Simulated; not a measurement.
## A breaking trace: apex to apex contact, between Ag (111) faces with pyramids

Aim: conductance and force as the electrodes are drawn apart.

The experiment to be reproduced. At 4.2 K the conductance histogram of silver contacts is dominated by one sharp peak at 1 G0 (Thijssen et al., Phys. Rev. Lett. (2006), arXiv:cond-mat/0509376).

Program: an electronic-structure code. Level of theory: DFT PBE, plane waves, PAW; relaxation of a junction, electrodes held but for their tips, in the first sound run; inputs show where later runs differ. Results are calculated unless marked as measured.

**1. Starting point**

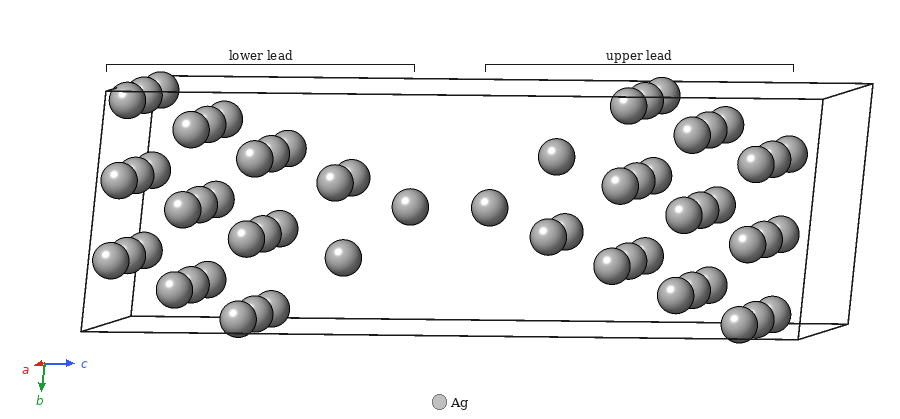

The cell as given, from the side, with the c axis across the page (silver light grey).

The cell holds 62 atoms: 62 Ag. Cell: a = 8.803 Å, b = 8.803 Å, c = 23.870 Å, α = 90.0°, β = 90.0°, γ = 60.0°. Electrodes: Ag (111) 3x3 face with a four-atom pyramid; the apex atoms were set 2.641 Å apart. Regions: lower lead, 31 atoms (31 Ag); upper lead, 31 atoms (31 Ag). The structure is stacked along c, and the current runs across the ab planes.

**2. Relaxing the junction, displacement 0 Å**

The electrodes' tips relax, while 54 atoms stay at the lead's spacing, so that the ends still repeat as a lead.

The input, input.yaml:

```yaml
crystal:
  lattice:
    - [8.8034794258, 0.0, 0.0]
    - [4.4017397129, 7.6240368244, 0.0]
    - [0.0, 0.0, 23.8696358756]
  atoms:
    - { symbol: Ag, position: [0.722222222, 0.722222222, 0.0] }
    - { symbol: Ag, position: [0.722222222, 0.055555556, 0.0] }
    - { symbol: Ag, position: [0.722222222, 0.388888889, 0.0] }
    - { symbol: Ag, position: [0.055555556, 0.722222222, 0.0] }
    - { symbol: Ag, position: [0.055555556, 0.055555556, 0.0] }
    - { symbol: Ag, position: [0.055555556, 0.388888889, 0.0] }
    - { symbol: Ag, position: [0.388888889, 0.722222222, 0.0] }
    - { symbol: Ag, position: [0.388888889, 0.055555556, 0.0] }
    - { symbol: Ag, position: [0.388888889, 0.388888889, 0.0] }
    - { symbol: Ag, position: [0.833333333, 0.833333333, 0.100378725] }
    - { symbol: Ag, position: [0.833333333, 0.166666667, 0.100378725] }
    - { symbol: Ag, position: [0.833333333, 0.5, 0.100378725] }
    - { symbol: Ag, position: [0.166666667, 0.833333333, 0.100378725] }
    - { symbol: Ag, position: [0.166666667, 0.166666667, 0.100378725] }
    - { symbol: Ag, position: [0.166666667, 0.5, 0.100378725] }
    - { symbol: Ag, position: [0.5, 0.833333333, 0.100378725] }
    - { symbol: Ag, position: [0.5, 0.166666667, 0.100378725] }
    - { symbol: Ag, position: [0.5, 0.5, 0.100378725] }
    - { symbol: Ag, position: [0.944444444, 0.944444444, 0.20075745] }
    - { symbol: Ag, position: [0.944444444, 0.277777778, 0.20075745] }
    - { symbol: Ag, position: [0.944444444, 0.611111111, 0.20075745] }
    - { symbol: Ag, position: [0.277777778, 0.944444444, 0.20075745] }
    - { symbol: Ag, position: [0.277777778, 0.277777778, 0.20075745] }
    - { symbol: Ag, position: [0.277777778, 0.611111111, 0.20075745] }
    - { symbol: Ag, position: [0.611111111, 0.944444444, 0.20075745] }
    - { symbol: Ag, position: [0.611111111, 0.277777778, 0.20075745] }
    - { symbol: Ag, position: [0.611111111, 0.611111111, 0.20075745] }
    - { symbol: Ag, position: [0.388888889, 0.388888889, 0.301136175] }
    - { symbol: Ag, position: [0.722222222, 0.388888889, 0.301136175] }
    - { symbol: Ag, position: [0.388888889, 0.722222222, 0.301136175] }
    - { symbol: Ag, position: [0.5, 0.5, 0.39448839] }
    - { symbol: Ag, position: [0.5, 0.5, 0.505132885] }
    - { symbol: Ag, position: [0.611111111, 0.611111111, 0.5984851] }
    - { symbol: Ag, position: [0.277777778, 0.611111111, 0.5984851] }
    - { symbol: Ag, position: [0.611111111, 0.277777778, 0.5984851] }
    - { symbol: Ag, position: [0.388888889, 0.388888889, 0.698863825] }
    - { symbol: Ag, position: [0.388888889, 0.722222222, 0.698863825] }
    - { symbol: Ag, position: [0.388888889, 0.055555556, 0.698863825] }
    - { symbol: Ag, position: [0.722222222, 0.388888889, 0.698863825] }
    - { symbol: Ag, position: [0.722222222, 0.722222222, 0.698863825] }
    - { symbol: Ag, position: [0.722222222, 0.055555556, 0.698863825] }
    - { symbol: Ag, position: [0.055555556, 0.388888889, 0.698863825] }
    - { symbol: Ag, position: [0.055555556, 0.722222222, 0.698863825] }
    - { symbol: Ag, position: [0.055555556, 0.055555556, 0.698863825] }
    - { symbol: Ag, position: [0.5, 0.5, 0.79924255] }
    - { symbol: Ag, position: [0.5, 0.833333333, 0.79924255] }
    - { symbol: Ag, position: [0.5, 0.166666667, 0.79924255] }
    - { symbol: Ag, position: [0.833333333, 0.5, 0.79924255] }
    - { symbol: Ag, position: [0.833333333, 0.833333333, 0.79924255] }
    - { symbol: Ag, position: [0.833333333, 0.166666667, 0.79924255] }
    - { symbol: Ag, position: [0.166666667, 0.5, 0.79924255] }
    - { symbol: Ag, position: [0.166666667, 0.833333333, 0.79924255] }
    - { symbol: Ag, position: [0.166666667, 0.166666667, 0.79924255] }
    - { symbol: Ag, position: [0.611111111, 0.611111111, 0.899621275] }
    - { symbol: Ag, position: [0.611111111, 0.944444444, 0.899621275] }
    - { symbol: Ag, position: [0.611111111, 0.277777778, 0.899621275] }
    - { symbol: Ag, position: [0.944444444, 0.611111111, 0.899621275] }
    - { symbol: Ag, position: [0.944444444, 0.944444444, 0.899621275] }
    - { symbol: Ag, position: [0.944444444, 0.277777778, 0.899621275] }
    - { symbol: Ag, position: [0.277777778, 0.611111111, 0.899621275] }
    - { symbol: Ag, position: [0.277777778, 0.944444444, 0.899621275] }
    - { symbol: Ag, position: [0.277777778, 0.277777778, 0.899621275] }
kpoints:
  mp_grid: { grid: [2, 2, 1] }
scf:
  occupations: { method: fermi_dirac, width: 0.1 }
hamiltonian:
  xc: pbe
relax:
  constraints:
    - { sites: [0, 1, 2, 3, 4, 5, 6, 7, 8, 9, 10, 11, 12, 13, 14, 15, 16, 17, 18, 19, 20, 21, 22, 23, 24, 25, 26, 35, 36, 37, 38, 39, 40, 41, 42, 43, 44, 45, 46, 47, 48, 49, 50, 51, 52, 53, 54, 55, 56, 57, 58, 59, 60, 61] }
  f_tol: 0.05
  max_steps: 45
```

Run with:

```sh
$ dft run input.yaml --threads 16 --pin off --max-ram 61440MiB --backend cuda --events-out ev --progress --plain --runs-dir out --max-vram 78GiB
```

Numbers of over 12 decimals in the logs are rounded to 6 here.

Log:

```text
Engine: dft, aarch64-unknown-linux-gnu
Pseudopotentials: kind: paw
Pseudopotential: Ag, paw, valence charge 19, recommended cutoff 420 eV (normal), Ag.paw
Functional definition: PBE
  parameter kappa = 0.804
  parameter beta = 0.066725
  exchange = pbe_x(kappa = kappa, mu = beta*pi^2/3)
  correlation = pbe_c(beta = beta)
[...]
Crystal: 62 atoms, lattice volume = 1602.083 Å³
Basis set: ecut = 420 eV, 31417 PW (Γ), exchange–correlation on 120×120×320 points (8 copies of the dense FFT grid, shifted against one another)
Bands: 707, of which v1, the nominal top of the filled ones, is band 589 counted from 1 (588 counted from 0)
Symmetry: 12 space group operations
Space group: P-3m1 (ITA 164), of the structure as read, at distance tolerance 1.2e-4 Å
k-points: 2 of 4
Non-local potential: Ag, projectors of the file, l = 0: 3, l = 1: 2, l = 2: 2, l = 3: 1
PAW form: soft (Blöchl's): semilocal exchange-correlation on the pseudo side does not see the compensation charge
PAW one-centre angular grid: Ag, 590 points (default); XC on 64 Gauss nodes
Initial density: superposition of atomic densities (neutral atoms: chi_scale 0, normalization atom), corrected by the library's trained network
Initial wavefunctions: pseudopotential atomic-orbital guess
[...]
Functional: x = pbe(κ = 0.804, μ = 0.219515), c = pbe(β = 0.066725)
SCF iter   1: F=—  HF=-470603.082134 eV  |F-HF|=—  |Δ(HF+E_count)|=         —  Δρ=2.03e-3  dr2=5.88e-1  ethr=1.77e-3  ⟨swp⟩=5.0  Hψ=4543  notcnv=0  defer=167
preconditioner: auto → LDOS  [metal: Δε(μ)=0.054 eV  Ē_g=9.427 eV  σ=0.100 eV  W_gap=0.13  n_scr=486 (ndim 8)  ℏωp=24.2 eV  f_vac=0.278  D(μ)=26.00/eV (n_scr^D=138)  β→1.0]
SCF iter   2: F=—  HF=-470603.046395 eV  |F-HF|=—  |Δ(HF+E_count)|=   3.57e-2  Δρ=1.41e-3  dr2=5.43e-2  ethr=4.99e-5  ⟨swp⟩=2.0  Hψ=2293  notcnv=0  defer=171
[...]
SCF iter   7: F=-470603.054176 eV  HF=-470603.054177 eV  |F-HF|=7.68e-7  |Δ(HF+E_count)|=   2.61e-6  Δρ=8.89e-6  dr2=1.66e-6  ethr=1.37e-9  ⟨swp⟩=4.0  Hψ=3666  notcnv=0
SCF 1 converged in 7 iterations: F = -470603.054176 eV  dr2 = 1.66e-6
  greatest PAW one-centre occupation: 1.000 electrons in one spin orbital (limit 2), on the Ag atom at site 48 (counted from 0), in its partial waves of l = 0
relax step   1: F+E_penalty+E_count = -470603.05417582 eV  Δ(F+E_penalty+E_count) = +0.000e0 eV  max|allowed force component| = 4.338e-1 eV/Å  Δτ_max = 0.0000 Å  (7 SCF iters, dr2 threshold 6.25e-5 eV, accepted)
[...]
iter 1 solved again at ethr=1.16e-5 eV; its pass at ethr=3.10e-3 eV (dr2=1.37e-1 eV) is discarded
SCF iter   1: F=—  HF=-470603.235796 eV  |F-HF|=—  |Δ(HF+E_count)|=         —  Δρ=2.43e-3  dr2=9.87e-2  ethr=1.16e-5  ⟨swp⟩=2.0  Hψ=5124  notcnv=0  defer=171
preconditioner: auto → LDOS  [metal: Δε(μ)=0.035 eV  Ē_g=9.432 eV  σ=0.100 eV  W_gap=0.09  n_scr=486 (ndim 8)  ℏωp=24.2 eV  f_vac=0.282  D(μ)=25.84/eV (n_scr^D=138)  β→1.0]
SCF iter   2: F=—  HF=-470603.255998 eV  |F-HF|=—  |Δ(HF+E_count)|=   2.02e-2  Δρ=2.74e-3  dr2=1.11e-1  ethr=8.38e-6  ⟨swp⟩=2.5  Hψ=2346  notcnv=0  defer=171
[...]
SCF iter   6: F=-470603.231680 eV  HF=-470603.231684 eV  |F-HF|=3.80e-6  |Δ(HF+E_count)|=   2.46e-6  Δρ=1.71e-5  dr2=6.32e-6  ethr=9.98e-10  ⟨swp⟩=4.0  Hψ=4347  notcnv=0
SCF 2 converged in 6 iterations: F = -470603.231680 eV  dr2 = 6.32e-6
  greatest PAW one-centre occupation: 1.000 electrons in one spin orbital (limit 2), on the Ag atom at site 13 (counted from 0), in its partial waves of l = 0
relax step   2: F+E_penalty+E_count = -470603.23168027 eV  Δ(F+E_penalty+E_count) = -1.775e-1 eV  max|allowed force component| = 1.566e-1 eV/Å  Δτ_max = 0.1614 Å  (6 SCF iters, dr2 threshold 1.18e-5 eV, accepted)
[...]
SCF iter   1: F=—  HF=-470603.237291 eV  |F-HF|=—  |Δ(HF+E_count)|=         —  Δρ=6.46e-4  dr2=6.90e-3  ethr=5.54e-6  ⟨swp⟩=5.5  Hψ=3324  notcnv=0  defer=172
[...]
SCF iter   2: F=—  HF=-470603.233884 eV  |F-HF|=—  |Δ(HF+E_count)|=   3.41e-3  Δρ=7.06e-4  dr2=7.85e-3  ethr=5.85e-7  ⟨swp⟩=2.0  Hψ=2704  notcnv=0  defer=172
SCF iter   3: F=—  HF=-470603.251405 eV  |F-HF|=—  |Δ(HF+E_count)|=   1.75e-2  Δρ=1.37e-4  dr2=3.39e-4  ethr=5.85e-7  ⟨swp⟩=2.0  Hψ=2318  notcnv=0  defer=172
[...]
SCF 3 converged in 7 iterations: F = -470603.252240 eV  dr2 = 2.78e-8
relax step   3: F+E_penalty+E_count = -470603.25223974 eV  Δ(F+E_penalty+E_count) = -2.056e-2 eV  max|allowed force component| = 2.009e-2 eV/Å  Δτ_max = 0.0417 Å  (7 SCF iters, accepted)
SCF converged after 7 iterations
[...]
--- Relaxed structure (3 steps of the walk, 3 accepted, 0 SCFs on fresh bases) ---
  F+E_penalty+E_count = -470603.25223974 eV   max|allowed force component| = 2.009e-2 eV/Å
  atoms:
    - { symbol: Ag, position: [0.722222, 0.722222222, 0.0] }
    - { symbol: Ag, position: [0.722222222, 0.055556, 0.0] }
    - { symbol: Ag, position: [0.722222222, 0.388888889, 0.0] }
    - { symbol: Ag, position: [0.055556, 0.722222222, 0.0] }
    - { symbol: Ag, position: [0.055556, 0.055556, 0.0] }
    - { symbol: Ag, position: [0.055556, 0.388889, 0.0] }
    - { symbol: Ag, position: [0.388888889, 0.722222222, 0.0] }
    - { symbol: Ag, position: [0.388889, 0.055556, 0.0] }
    - { symbol: Ag, position: [0.388889, 0.388888889, 0.0] }
    - { symbol: Ag, position: [0.833333, 0.833333, 0.100378725] }
    - { symbol: Ag, position: [0.833333333, 0.166667, 0.100378725] }
    - { symbol: Ag, position: [0.833333, 0.500000, 0.100378725] }
    - { symbol: Ag, position: [0.166666667, 0.833333, 0.100378725] }
    - { symbol: Ag, position: [0.166667, 0.166667, 0.100378725] }
    - { symbol: Ag, position: [0.166667, 0.500000, 0.100378725] }
    - { symbol: Ag, position: [0.5, 0.833333, 0.100378725] }
    - { symbol: Ag, position: [0.500000, 0.166667, 0.100378725] }
    - { symbol: Ag, position: [0.5, 0.500000, 0.100378725] }
    - { symbol: Ag, position: [0.944444, 0.944444, 0.20075745] }
    - { symbol: Ag, position: [0.944444, 0.277777778, 0.20075745] }
    - { symbol: Ag, position: [0.944444, 0.611111, 0.20075745] }
    - { symbol: Ag, position: [0.277777778, 0.944444444, 0.20075745] }
    - { symbol: Ag, position: [0.277778, 0.277777778, 0.20075745] }
    - { symbol: Ag, position: [0.277778, 0.611111111, 0.20075745] }
    - { symbol: Ag, position: [0.611111, 0.944444, 0.20075745] }
    - { symbol: Ag, position: [0.611111111, 0.277777778, 0.20075745] }
    - { symbol: Ag, position: [0.611111, 0.611111111, 0.20075745] }
    - { symbol: Ag, position: [0.391072, 0.391072, 0.296311] }
    - { symbol: Ag, position: [0.717856, 0.391072, 0.296311] }
    - { symbol: Ag, position: [0.391072, 0.717856, 0.296311] }
    - { symbol: Ag, position: [0.5, 0.500000, 0.392241] }
    - { symbol: Ag, position: [0.5, 0.500000, 0.507380] }
    - { symbol: Ag, position: [0.608928, 0.608928, 0.603311] }
    - { symbol: Ag, position: [0.282144, 0.608928, 0.603311] }
    - { symbol: Ag, position: [0.608928, 0.282144, 0.603311] }
    - { symbol: Ag, position: [0.388889, 0.388888889, 0.698864] }
    - { symbol: Ag, position: [0.388888889, 0.722222222, 0.698864] }
    - { symbol: Ag, position: [0.388889, 0.055556, 0.698864] }
    - { symbol: Ag, position: [0.722222222, 0.388888889, 0.698864] }
    - { symbol: Ag, position: [0.722222, 0.722222222, 0.698864] }
[...]
- { symbol: Ag, position: [0.166667, 0.500000, 0.799243] }
    - { symbol: Ag, position: [0.166666667, 0.833333, 0.799243] }
    - { symbol: Ag, position: [0.166667, 0.166667, 0.799243] }
    - { symbol: Ag, position: [0.611111, 0.611111111, 0.899621] }
    - { symbol: Ag, position: [0.611111, 0.944444, 0.899621] }
    - { symbol: Ag, position: [0.611111111, 0.277777778, 0.899621] }
    - { symbol: Ag, position: [0.944444, 0.611111, 0.899621] }
    - { symbol: Ag, position: [0.944444, 0.944444, 0.899621] }
    - { symbol: Ag, position: [0.944444, 0.277777778, 0.899621] }
    - { symbol: Ag, position: [0.277778, 0.611111111, 0.899621] }
    - { symbol: Ag, position: [0.277777778, 0.944444444, 0.899621] }
    - { symbol: Ag, position: [0.277778, 0.277777778, 0.899621] }
```

It took 3.2 s on 1 × NVIDIA GB200 with 16 threads of Arm Neoverse V2, shared host; peak memory 1.5 GiB; 7.2 s of CPU time.

Step by step:

```tsv
step	energy less that of the first step (eV)	largest force component (eV/Å)
1	0.0000	0.4338
2	-0.1775	0.1566
3	-0.1981	0.0201
```

Forces are held to the 12 operations that the run works with; a distortion that breaks them can't arise in this run.

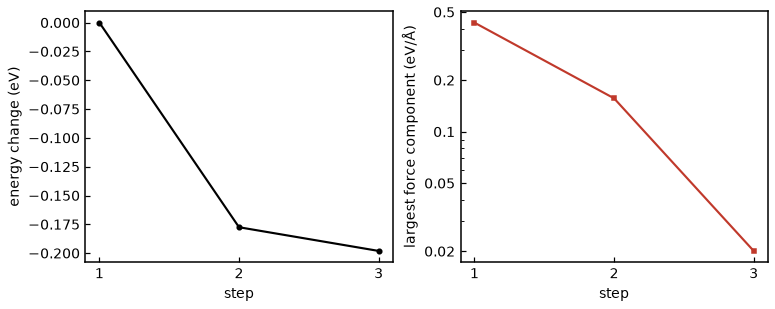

Energy and largest force along the relaxation.

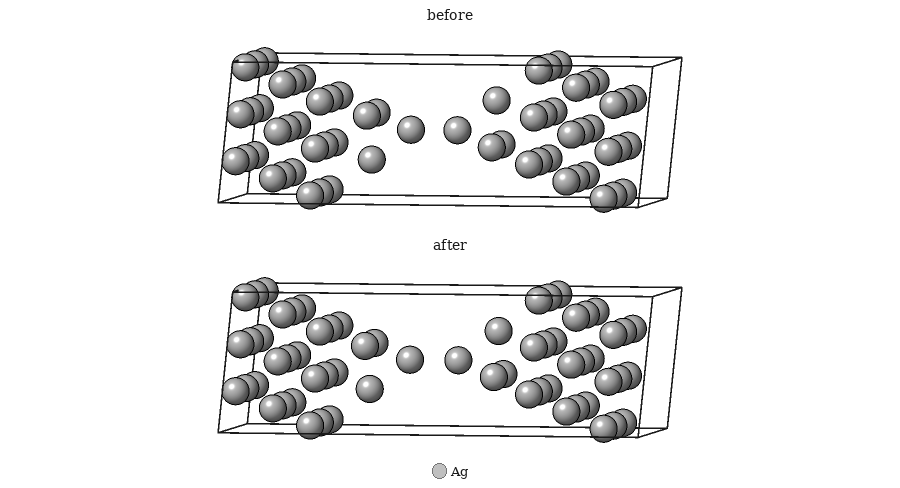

The structure before and after the relaxation, drawn at the same scale.

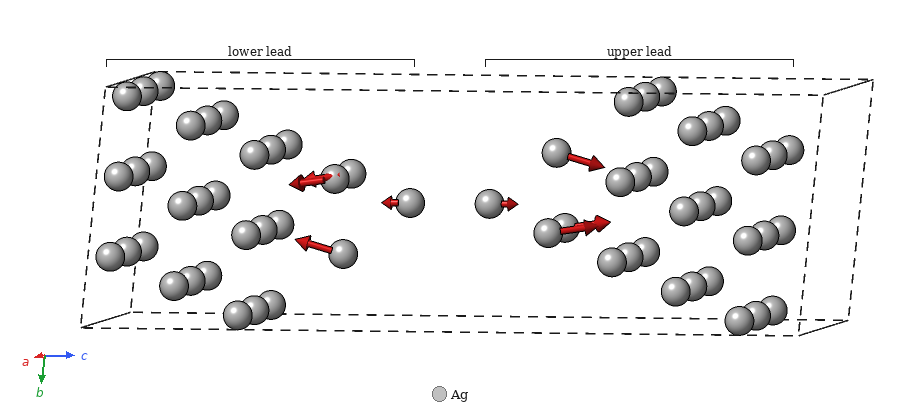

Displacements in the relaxation, exaggerated; the longest in the cell stands for 0.12 Å.

The atoms that moved most (Å):

```tsv
atom	dx	dy	dz	length
Ag33	-0.029	-0.017	0.115	0.120
Ag34	0.029	-0.017	0.115	0.120
Ag35	0.000	0.033	0.115	0.120
Ag28	0.029	0.017	-0.115	0.120
Ag30	0.000	-0.033	-0.115	0.120
Ag29	-0.029	0.017	-0.115	0.120
Ag32	0.000	0.000	0.054	0.054
Ag31	0.000	0.000	-0.054	0.054
```

This step gave:

| Item | Value |
| --- | --- |
| energy at zero smearing | -470602.8360 eV |

The largest force component on a free atom ends at 0.020 eV/Å, under the limit of 0.05. The apex atoms end 2.75 Å apart.

[end of part 1 of 7]

[Logs are printed without paths, hosts, clocks, repeated set-up lines and the standing remarks that a program may print on its own settings, such as how far it seeks lower states.]

[Hosts, paths, dates, database ids (printed as entryN), source tags and the programs' standing remarks are cut or masked in the printed files.]
